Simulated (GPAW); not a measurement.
# Ba₂LaTaO₆: near-edge structure at the La L₃ edge

Ba₂LaTaO₆ (space group R3̄, No. 148), a = 6.200 Å and c = 14.950 Å. Nearest to the absorbing atom are six O at 2.40 Å. GPAW gave the spectrum, with LDA and dipole transitions into the empty bands. One of the 10 atoms of the repeated cell carries a full core hole. The lines are broadened by a Gaussian of 3.41 eV full width that widens to 3.5 eV at 25 eV.

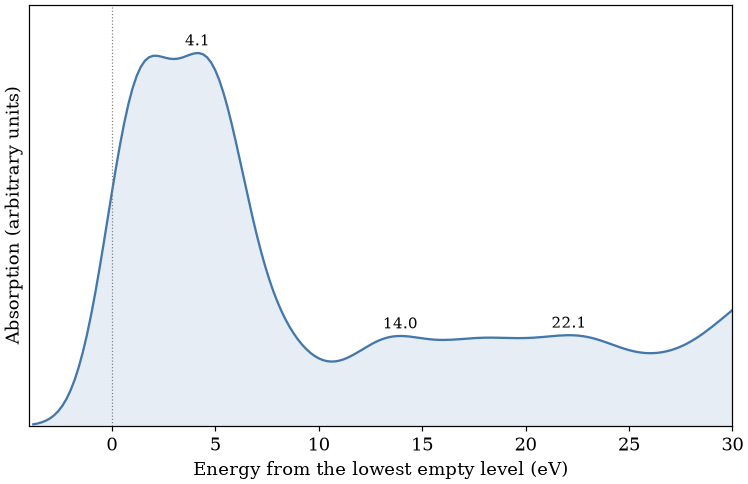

## Questions

1. At what energy does the absorption peak in the range shown?
2. Which states does this edge probe?

## Answers

1. 4.1 eV above the lowest empty level.
2. From a 2p level the dipole rule allows empty d and s states of the La atom; the d states dominate as a rule.

Only the L₃ part is shown: the L₂ edge isn't added. The holes repeat every 6.1 Å, close enough that they may still act on each other. Whether Ba₂LaTaO₆ takes this structure at room conditions isn't tested here.

Unless a measurement is named, the values are calculated.

Wall times of the underlying runs (GPAW, LDA, Ba2LaTaO6, 10 atoms, cutoff 500 eV), all on 4 MPI ranks of AMD EPYC 9R14 (Zen 4), shared host:

| run | k-mesh | spectrum's k-mesh | empty bands | core hole | wall time |
| --- | --- | --- | --- | --- | --- |
| SCF | 5×5×5 | – | – | – | 53 s |
| core-level spectrum | 4×4×4 | 4×4×4 | 112 | FCH | 82 s |
